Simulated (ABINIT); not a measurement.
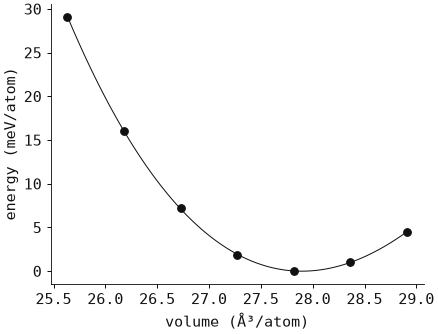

Calculation (ABINIT 10.8.3): plane-wave DFT, no spin polarisation; energies at scaled volumes of the given cell, shape and fractions fixed, counted from the fit's minimum, third-order Birch-Murnaghan fit. Level: RPBE with D3.

| setting | value |
| --- | --- |
| k mesh | 8×8×8 |
| occupations | Fermi–Dirac |
| smearing width | 0.05 eV |
| potentials | JTH PAW PBE v2.0 |
| wave cutoff | 408.2 eV |
| program settings | ecut fine grid 816.342 eV |

Cell as given: a = 4.257 Å, b = 4.257 Å, c = 4.257 Å, α = 60.00°, β = 60.00°, γ = 60.00°; 2 atoms.

Energy against volume for SnSe, space group Fm-3m (No. 225).

A third-order Birch–Murnaghan fit gives V0 = 27.90 Å³/atom, B0 = 42.4 GPa and B′ = 5.5. The energy is 29.07 meV/atom at volume 25.63 Å³/atom and 4.46 meV/atom at 28.91 Å³/atom; the lowest computed point is at volume 27.82 Å³/atom (0.02 meV/atom), in a single well.

Note: pressures at fixed basis lie under the slope of the energies; the cutoff is too low for a sound stress, which is left out.

Timing: the RPBE+D3 equation of state behind this (2 atoms in its input) took 1.8 min of wall time on one thread of Arm Neoverse V1. The host was shared with other jobs.
